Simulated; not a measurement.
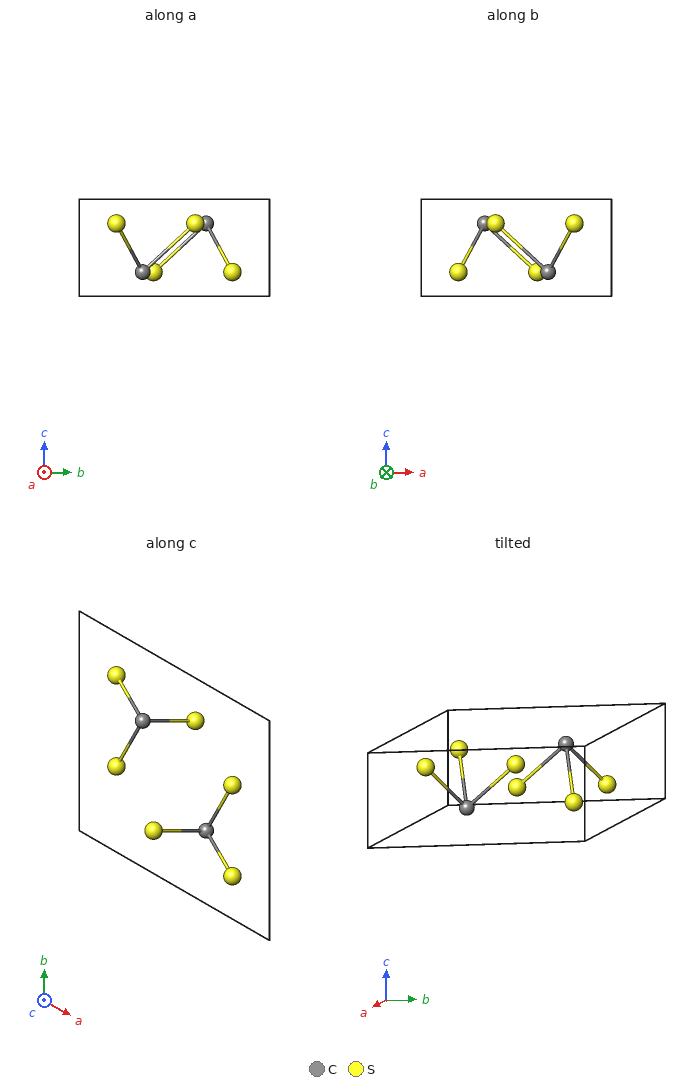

An orthographic ball-and-stick view of the structure, along the a axis, along the b axis, along the c axis and slightly off an axis. The wireframe shows the conventional unit cell.

Lattice parameters: a = 6.636 Å, b = 6.636 Å, c = 2.939 Å, α = 90.00°, β = 90.00°, γ = 120.00°. Put a along x and b in the xy plane.

Write down what is shown as a POSCAR file, with free fractional coordinates to two decimals.

Answer.
```
C S
1.0
     6.636    0.000    0.000
    -3.318    5.747    0.000
     0.000    0.000    2.939
C S
2 6
Direct
  0.6667 0.3333 0.25
  0.3333 0.6667 0.75
  0.20 0.39 0.25
  0.61 0.80 0.25
  0.20 0.80 0.25
  0.80 0.20 0.75
  0.39 0.20 0.75
  0.80 0.61 0.75
```

The model was built from a structure type filled with these elements by a generator (whether the compound takes this form wasn't checked). Earlier steps of the study, as a rule a relaxation of our own, may have changed the cell and positions, so they can lie some per cent off the listed ones. An electronic-structure calculation with the program was run on it.

Timing: the PBE+D3(BJ) single point behind this (8 atoms in its input) took 8.4 s (wall time) on one thread of Intel Xeon at 2.7 GHz, with a peak memory of 0.41 GiB. The host was shared with other jobs. The program was a development build.
